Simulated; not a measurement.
# Bands by layer and vacuum level of the (111) face of rock-salt SnS (slab Sn5S6), part 3 of 3

Aim: the bands that angle-resolved photoemission would see on the (111) face of rock-salt SnS (slab Sn5S6), and the vacuum level.

DFT, PBEsol, plane-wave PAW, default files, scalar-relativistic (the session's first sound run).

So far, work function, upper face (eV): step 3 (relaxation) 5.70; step 4 (bands by layer) 5.70.

## (5) With spin–orbit coupling

This step: DFT, PBEsol, plane-wave PAW, default files, with spin-orbit coupling.

Spin–orbit coupling splits and shifts levels of heavy atoms, so the bands are solved again with spinors.

input.yaml

```yaml
crystal:
  lattice:
    - [4.1012193309, 0.0, 0.0]
    - [2.0506096654, 3.551760127, 0.0]
    - [0.0, 0.0, 29.7431578065]
  atoms:
    - { symbol: S, position: [0.0, 0.0, 0.7634070836] }
    - { symbol: Sn, position: [0.6666666667, 0.6666666667, 0.7227900711] }
    - { symbol: S, position: [0.3333333333, 0.3333333333, 0.6600733041] }
    - { symbol: Sn, position: [0.0, 0.0, 0.612584937] }
    - { symbol: S, position: [0.6666666667, 0.6666666667, 0.556292469] }
    - { symbol: Sn, position: [0.3333333333, 0.3333333333, 0.5] }
    - { symbol: S, position: [0.0, 0.0, 0.443707531] }
    - { symbol: Sn, position: [0.6666666667, 0.6666666667, 0.387415063] }
    - { symbol: S, position: [0.3333333333, 0.3333333333, 0.3399266959] }
    - { symbol: Sn, position: [0.0, 0.0, 0.2772099289] }
    - { symbol: S, position: [0.6666666667, 0.6666666667, 0.2365929164] }
kpoints:
  mp_grid: { grid: [12, 12, 1] }
  band_path:
    path:
      - [0.6666666666667, 0.3333333333333, 0.0]
      - [0.0, 0.0, 0.0]
      - [0.5, 0.0, 0.0]
      - [0.6666666666667, 0.3333333333333, 0.0]
    npoints: 20
scf:
  occupations: { method: fermi_dirac, width: 0.05 }
  n_extra_bands: 30
hamiltonian:
  xc: pbesol
  pseudopotentials: { kind: paw_fr }
output:
  forces: true
  write_potential: true
  volumetric_format: []
  fatbands: true
magnetization:
  noncollinear: true
  spin_orbit: true
```

Command:

```sh
$ dft run input.yaml --threads 2 --pin off --max-ram 6144MiB --backend cpu --events-out ev --progress --plain --runs-dir out
```

Numbers of over 12 decimals in the logs are rounded to 6 here.

Output:

```text
[...]
non-collinear run that drives no moment, with spin-orbit: no starting moment large enough to seed its density (crystal.atoms[].spin), no starting occupations that ask for one, no magnetisation constraint and no magnetic field, so the semilocal B_xc is pinned to zero
Crystal: 11 atoms, lattice volume = 433.255 Å³
Basis set: ecut = 420 eV, 8391 PW (Γ), exchange–correlation on 60×60×400 points (8 copies of the dense FFT grid, shifted against one another)
Bands: 136, of which v1, the nominal top of the filled ones, is band 106 counted from 1 (105 counted from 0)
Symmetry: 12 space group operations + 12 with time reversal
[...]
k-points: 19 of 144
Projection manifold: j_resolved (fully-relativistic pseudo-atomic orbitals)
[...]
SCF iter   1: F=—  HF=-35074.364903 eV  |F-HF|=—  |Δ(HF+E_count)|=         —  Δρ=2.42e-2  dr2=7.35e0  dr2_m=0.00e0 (ungated)  ethr=3.10e-3  |M|=0.00e0 ∫|m|=0.00e0 μB  |m|>n=0.0e0 m-floor=0.0e0 τ_xc=0.0e0  β_m=1.00  ⟨swp⟩=6.2  Hψ=5945  notcnv=0  defer=222
[...]
spin=Noncollinear: LDOS preconditioning applied to the charge; magnetization (m_x, m_y, m_z) channels mix plain (no charge-response kernel on spin).
SCF iter   2: F=—  HF=-35073.015796 eV  |F-HF|=—  |Δ(HF+E_count)|=    1.35e0  Δρ=1.08e-2  dr2=1.27e0  dr2_m=0.00e0 (ungated)  ethr=3.10e-3  |M|=0.00e0 ∫|m|=0.00e0 μB  |m|>n=0.0e0 m-floor=0.0e0 τ_xc=0.0e0  β_m=0.98  ⟨swp⟩=3.2  Hψ=2165  notcnv=0  defer=424
[...]
SCF iter  12: F=-35072.802455 eV  HF=-35072.802455 eV  |F-HF|=1.31e-9  |Δ(HF+E_count)|=   1.70e-8  Δρ=9.40e-7  dr2=1.56e-8  dr2_m=0.00e0 (ungated)  ethr=9.43e-11  |M|=0.00e0 ∫|m|=0.00e0 μB  |m|>n=0.0e0 m-floor=0.0e0 τ_xc=0.0e0  ⟨swp⟩=19.9  Hψ=11667  notcnv=0
SCF 1 converged in 12 iterations: F = -35072.802455 eV  dr2 = 1.56e-8
[...]
SCF converged after 12 iterations
Magnetization: |M| = 0.0000 μB,  M = (+0.0000, +0.0000, +0.0000) μB
Absolute magnetization: 0.0000 μB (∫|m|)
  site 0: m = (+0.0000, +0.0000, +0.0000) μB, |m| = 0.0000 μB  (R = 1.10 Å)
  site 1: m = (+0.0000, +0.0000, +0.0000) μB, |m| = 0.0000 μB  (R = 1.10 Å)
  site 2: m = (+0.0000, +0.0000, +0.0000) μB, |m| = 0.0000 μB  (R = 1.14 Å)
  site 3: m = (+0.0000, +0.0000, +0.0000) μB, |m| = 0.0000 μB  (R = 1.14 Å)
  site 4: m = (+0.0000, +0.0000, +0.0000) μB, |m| = 0.0000 μB  (R = 1.20 Å)
  site 5: m = (+0.0000, +0.0000, +0.0000) μB, |m| = 0.0000 μB  (R = 1.20 Å)
  site 6: m = (+0.0000, +0.0000, +0.0000) μB, |m| = 0.0000 μB  (R = 1.20 Å)
  site 7: m = (+0.0000, +0.0000, +0.0000) μB, |m| = 0.0000 μB  (R = 1.14 Å)
  site 8: m = (+0.0000, +0.0000, +0.0000) μB, |m| = 0.0000 μB  (R = 1.14 Å)
  site 9: m = (+0.0000, +0.0000, +0.0000) μB, |m| = 0.0000 μB  (R = 1.10 Å)
  site 10: m = (+0.0000, +0.0000, +0.0000) μB, |m| = 0.0000 μB  (R = 1.10 Å)
Free energy (F): -35072.802455 eV
[...]
Internal energy: -35072.739946 eV  (E = F + TS)
E sigma→0 (E₀):  -35072.771201 eV
Entropy (-TS):   -0.062509 eV (-5.683 meV/atom)
Fermi energy:    2.676111 eV
[...]
--- Forces (eV/Å), atoms counted from 1 ---
  atom   1  S     -0.00000000    -0.00000000     0.00437490
  atom   2  Sn     0.00000000     0.00000000    -0.01289313
  atom   3  S     -0.00000000    -0.00000000     0.00265773
  atom   4  Sn     0.00000000     0.00000000    -0.04981050
  atom   5  S     -0.00000000    -0.00000000    -0.28404569
  atom   6  Sn    -0.00000000     0.00000000     0.00000000
  atom   7  S      0.00000000     0.00000000     0.28404569
  atom   8  Sn    -0.00000000    -0.00000000     0.04981050
  atom   9  S      0.00000000     0.00000000    -0.00265773
  atom  10  Sn    -0.00000000    -0.00000000     0.01289313
  atom  11  S      0.00000000     0.00000000    -0.00437490
  max |Σ_I F_I| component: 2.86e-17 eV/Å
--- Band table (eV; the first three rows and the last of 19) ---
  k-point 0: bands = [... 102 lower, 2.1276, 2.1276, 2.3812, 2.3812, 2.5837, 2.5837, 2.8579, 2.8579, ... 26 higher]
  k-point 1: bands = [... 102 lower, 2.3221, 2.3221, 2.5630, 2.5630, 2.6475, 2.6475, 3.2224, 3.2224, ... 26 higher]
  k-point 2: bands = [... 102 lower, 2.1931, 2.1931, 2.5740, 2.5740, 2.7192, 2.7192, 3.7631, 3.7631, ... 26 higher]
  k-point 18: bands = [... 102 lower, 1.9536, 1.9536, 2.4535, 2.4535, 2.4838, 2.4838, 5.0609, 5.0609, ... 26 higher]
```

Wall time 29 min (2 threads of Arm Neoverse V1, shared host); peak memory 3.9 GiB; 58 min of CPU time.

This step gave:

| Quantity | Value |
| --- | --- |
| free energy | -35072.8025 eV |
| energy at zero smearing | -35072.7712 eV |
| smearing term TS | 0.06251 eV |
| Fermi energy | 2.676 eV |
| work function, upper face | 5.692 eV |
| work function, lower face | 5.692 eV |

Electronic bands along the path, in eV, zero at the Fermi level; # counts the bands kept:

```csv
point,#31,#32,#33,#34,#35,#36,#37,#38
K,-0.72,-0.72,-0.22,-0.22,-0.19,-0.19,2.38,2.38
Γ,-0.55,-0.55,-0.29,-0.29,-0.09,-0.09,0.18,0.18
M,-1.27,-1.27,-0.29,-0.29,0.69,0.69,0.86,0.86
K,-0.72,-0.72,-0.22,-0.22,-0.19,-0.19,2.38,2.38
```

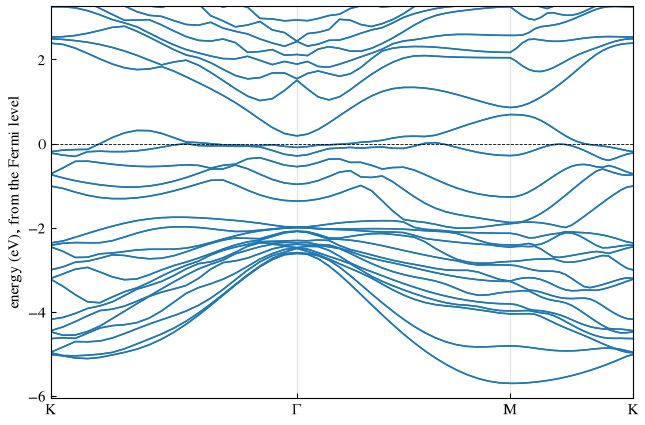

Electronic bands along the path.

Side by side:

```csv
quantity,this run,base run,difference
"work function, upper face (eV)",5.6923,5.6972,-0.00490
"work function, lower face (eV)",5.6923,5.6972,-0.00490
```

Of the bands kept, 4 cross the Fermi level on this path (spinor bands, one electron each).

## (6) Other settings: accuracy = "high"

This step: DFT, PBEsol, plane-wave PAW, default files, scalar-relativistic; changed: accuracy = "high".

Some settings are changed to see whether the read-outs move.

input.yaml: that of step 5 with these lines changed.

```diff
@@ -19,15 +19,8 @@
   mp_grid: { grid: [12, 12, 1] }
-  band_path:
-    path:
-      - [0.6666666666667, 0.3333333333333, 0.0]
-      - [0.0, 0.0, 0.0]
-      - [0.5, 0.0, 0.0]
-      - [0.6666666666667, 0.3333333333333, 0.0]
-    npoints: 20
 scf:
   occupations: { method: fermi_dirac, width: 0.05 }
-  n_extra_bands: 30
+  n_extra_bands: 15
 hamiltonian:
   xc: pbesol
-  pseudopotentials: { kind: paw_fr }
+  pseudopotentials: { kind: paw }
 output:
@@ -36,5 +29,7 @@
   volumetric_format: []
-  fatbands: true
-magnetization:
-  noncollinear: true
-  spin_orbit: true
+  dos:
+    projected: true
+    de: 0.05
+    e_range: [-30, 12]
+    method: { smearing: { sigma: 0.15, scheme: gaussian } }
+accuracy: high
```

Output:

```text
[...]
Crystal: 11 atoms, lattice volume = 433.255 Å³
Basis set: ecut = 420 eV, 8391 PW (Γ), exchange–correlation on 64×64×450 points (8 copies of the dense FFT grid, shifted against one another)
Bands: 68, of which v1, the nominal top of the filled ones, is band 53 counted from 1 (52 counted from 0)
Symmetry: 12 space group operations
[...]
k-points: 19 of 144
[...]
SCF iter   1: F=—  HF=-35062.428206 eV  |F-HF|=—  |Δ(HF+E_count)|=         —  Δρ=5.16e-3  dr2=4.75e-1  ethr=1.77e-3  ⟨swp⟩=7.8  Hψ=5758  notcnv=0  defer=59
[...]
SCF iter  11: F=-35062.360841 eV  HF=-35062.360841 eV  |F-HF|=1.03e-9  |Δ(HF+E_count)|=   1.72e-9  Δρ=6.77e-7  dr2=5.11e-9  ethr=9.43e-11  ⟨swp⟩=18.5  Hψ=10690  notcnv=0
SCF 1 converged in 11 iterations: F = -35062.360841 eV  dr2 = 5.11e-9
[...]
SCF converged after 11 iterations
Free energy (F): -35062.360841 eV
[...]
Internal energy: -35062.297463 eV  (E = F + TS)
E sigma→0 (E₀):  -35062.329152 eV
Entropy (-TS):   -0.063378 eV (-5.762 meV/atom)
Fermi energy:    2.679384 eV
[...]
--- Forces (eV/Å), atoms counted from 1 ---
  atom   1  S     -0.00000000    -0.00000000     0.00572161
  atom   2  Sn     0.00000000     0.00000000    -0.00869291
  atom   3  S     -0.00000000    -0.00000000     0.00270169
  atom   4  Sn     0.00000000     0.00000000    -0.04770917
  atom   5  S     -0.00000000    -0.00000000    -0.28756004
  atom   6  Sn    -0.00000000    -0.00000000     0.00000000
  atom   7  S      0.00000000     0.00000000     0.28756004
  atom   8  Sn    -0.00000000    -0.00000000     0.04770917
  atom   9  S      0.00000000     0.00000000    -0.00270169
  atom  10  Sn    -0.00000000    -0.00000000     0.00869291
  atom  11  S      0.00000000     0.00000000    -0.00572161
  max |Σ_I F_I| component: 4.94e-17 eV/Å
--- Band table (eV; the first three rows and the last of 19) ---
  k-point 0: bands = [... 49 lower, 1.3045, 1.7067, 2.1273, 2.3828, 2.5885, 2.8893, 4.2238, 4.3774, ... 11 higher]
  k-point 1: bands = [... 49 lower, 1.4377, 1.9257, 2.3207, 2.5655, 2.6495, 3.2524, 3.7482, 4.3405, ... 11 higher]
  k-point 2: bands = [... 49 lower, 1.6207, 1.8469, 2.1910, 2.5774, 2.7189, 3.7944, 4.2930, 4.6533, ... 11 higher]
  k-point 18: bands = [... 49 lower, 1.6586, 1.9465, 1.9465, 2.4685, 2.4685, 5.1423, 5.1423, 5.2095, ... 11 higher]
```

It took 29 s on 2 threads; peak memory 1.1 GiB.

This step gave:

```yaml
free_energy: -35062.3608 eV
energy_at_zero_smearing: -35062.3292 eV
smearing_term_ts: 0.06338 eV
fermi_energy: 2.679 eV
work_function_upper_face: 5.697 eV
work_function_lower_face: 5.697 eV
```

Simulated valence spectra by photon energy, shown to 13 eV, since a deeper line would dwarf them at some energies; the 100 % can be that line's tail at the edge; this run's widths, added to any smearing of the DOS itself: Gaussian 0.2 eV, Lorentzian 0.1 eV. The intensity by binding energy, zero at the Fermi level; values in % of the maximum within 13 eV:

```csv
binding energy (eV),21.2 eV,60 eV,250 eV,1486.7 eV,5950 eV
0,24.7,26.8,27.4,15.8,18.4
2,95.1,94.4,95.3,35.8,20.1
4,60.1,41.6,52.3,27.5,21.0
6,5.63,8.25,10.1,8.90,12.0
8,8.07,8.15,12.3,12.3,19.4
10,0.171,1.43,0.692,0.738,0.630
12,-,61.3,55.3,48.7,45.8
```

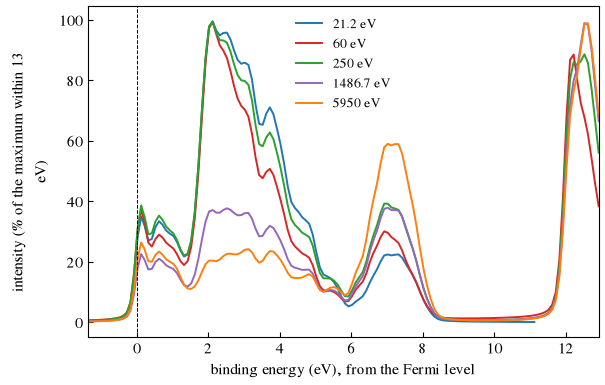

Intensity against binding energy.

Spectra as before, but with a recipe of its own (widths, and in some runs the light), which changes peak heights and what is resolved: Gaussian 0.2 eV, Lorentzian 0.1 eV plus 0 times the binding energy, unpolarised light, analyser at 45°, emission 45° from the normal, Fermi edge at 20 K; some photon energies differ too.

The work function move by 0.00 eV at most against the base run, and the converged energy is the same to the last digits.

## (7) Outcome

```yaml
work_function: 5.70 eV
states_held_at_the_top: -2.03 eV at Γ (48 % on each face); -2.03 eV at Γ (49 % on each face)
```

The Fermi level of the (111) face of rock-salt SnS (slab Sn5S6) lies 5.70 eV below the vacuum. 2 levels of weight over 0.3 between −3.0 and 3.0 eV at the labelled points keep to the outer layers (over 36 % in the top region, under 6 % in the middle), as surface states do; of these the nearest to the zero is at -2.03 eV (Γ). At 21.2 eV the valence spectrum has its highest listed peaks within 10.8 eV at 0.4 eV (S 3p) and 2.3 eV (S 3p). At 1486.7 eV the valence spectrum has its highest listed peaks within 13 eV at 2.5 eV (S 3p), 7.1 eV (Sn 5s) and 12.4 eV (S 3s), and the deeper Sn 4d line at 21.4 eV is higher still (without the spin–orbit splitting that a measurement shows). The shell named is the one with most of the intensity, cross sections included, not always the one with most states there. In the main run, from 1486.7 eV towards hard X-rays the Sn 5s share grows by 9 points, as its cross section falls more slowly with photon energy than those of the shells it gains on. With spin-orbit coupling on, the work function stays within 0.02 eV. Semilocal functionals put filled localised shells such as Sn 4d too near the top of the filled states. Small or evenly spaced maxima in the DOS and spectra can be ripples of the k-mesh or the slab's few quantum-well levels.

[Logs are printed without paths, hosts, clocks, repeated set-up lines and the standing remarks that a program may print on its own settings, such as how far it seeks lower states.]

[Hosts, paths, dates, database ids (printed as entryN), source tags and the programs' standing remarks are cut or masked in the printed files.]

[Maps of the electrostatic potential energy from the program leave out the sawtooth potential of an applied field or a dipole correction, so their vacuum need not be flat; work functions include it.]
